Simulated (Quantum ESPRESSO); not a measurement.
# 1T-SnS₂ bilayer: valence photoemission at three photon energies

1T-SnS₂ bilayer, with a = 3.623 Å in the plane. Calculated in Quantum ESPRESSO with the PBEsol functional (a plane-wave cutoff of 544 eV and 12 × 12 × 1 k-points). Each shell's density of states is weighted with its atomic cross section and its angular factor (unpolarised light, analyser at 60°) and broadened (Gaussian of 0.35 eV, Lorentzian of 0.2 eV growing by 0.05 eV per eV of depth). Atoms further below the surface count less.

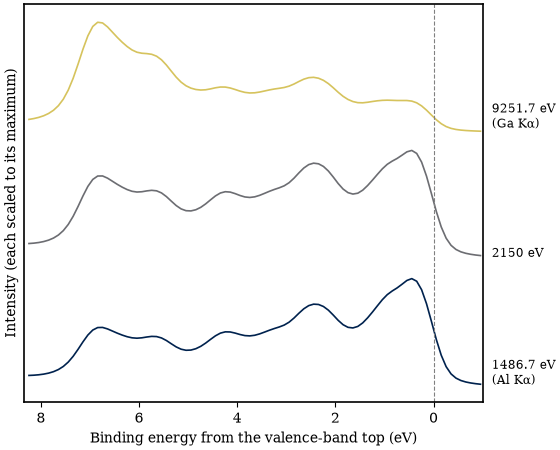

Shares of the plotted intensity:

| photon energy | S 3p (%) | Sn 5s (%) | Sn 5p (%) | S 3s (%) |
| --- | --- | --- | --- | --- |
| 1486.7 eV (Al Kα) | 52 | 13 | 13 | 16 |
| 2150 eV | 42 | 18 | 17 | 18 |
| 9251.7 eV (Ga Kα) | 12 | 45 | 23 | 19 |

The strongest peak in the plot lies at 0.4 eV for 1486.7 eV photons and at 6.8 eV for 9251.7 eV photons. Sn 5s gives 13 % of the plotted intensity at 1486.7 eV and 45 % at 9251.7 eV. Other strong lines lie outside the plot: S 3s at 11.3 eV and Sn 4d at 20.7 eV. Measured levels of such inner shells lie deeper. Spin–orbit coupling, left out here, splits the Sn 4d line.

Kohn–Sham levels stand in for ionisation energies here, which is an approximation. Spin–orbit coupling is left out; with Sn it would split and shift some states.

Measured cost of this study's runs, whether or not they are used above (PBEsol, SnS2, 6 atoms, k-mesh 12×12×1, cutoff 544.2 eV), all on 4 MPI ranks of Intel Xeon Platinum 8488C (Sapphire Rapids), shared host:

| program | run | wall time |
| --- | --- | --- |
| Quantum ESPRESSO's pw.x | SCF | 51 s |
| Quantum ESPRESSO's projwfc.x | projections | 1.7 s |

Each time is that of one step. Some steps read the files of earlier runs, which need not all be listed here.

[This study's Quantum ESPRESSO runs used version 7.5.]
